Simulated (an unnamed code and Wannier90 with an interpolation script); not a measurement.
# Density of states of AlN: LDA and G₀W₀

AlN, hexagonal, space group P6₃mc (No. 186), a = 3.113 Å and c = 4.981 Å. LDA levels and G₀W₀ quasiparticle levels, both computed with the unnamed code and interpolated to a dense mesh through Wannier functions; each level is drawn as a Gaussian (σ = 0.26 eV), and only the bands next to the gap are shown, the empty ones as far up as the interpolation can be trusted.

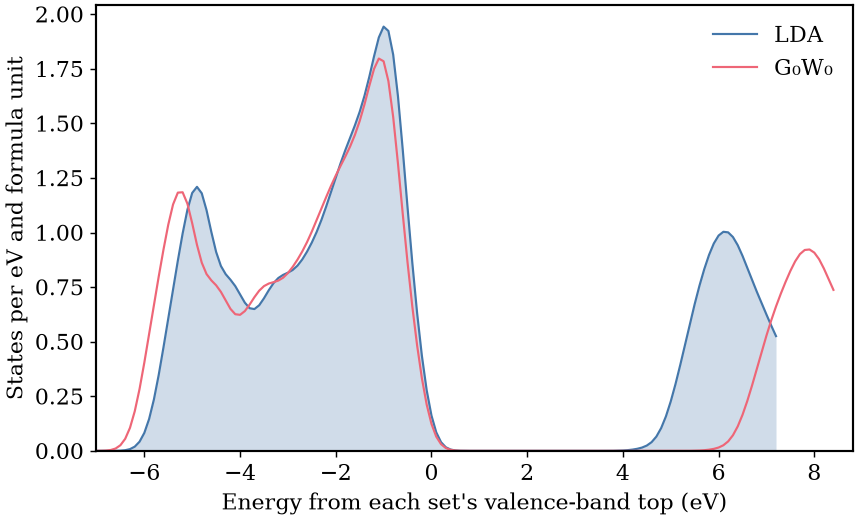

The quasiparticle correction widens the gap from 4.21 to 5.81 eV. The filled bands in the plot are 6.03 eV wide in LDA and 6.35 eV in G₀W₀. With larger bases and denser meshes the G₀W₀ gap would still shift a little. It also depends on the LDA levels that it starts from.

Wall times in the study that this comes from, which may hold more runs than are used here (LDA, AlN, 4 atoms), on shared hosts:

| program | run | k-mesh | cutoff | empty bands | screening cutoff | frequencies | hardware | wall time |
| --- | --- | --- | --- | --- | --- | --- | --- | --- |
| unnamed code | G0W0 | 6×6×4 | 420 eV | 140 | 130 eV | contour deformation | 14 threads of Arm Neoverse V2 | 28 s |

Each time is that of one step. Some steps read the files of earlier runs, which need not all be listed here.
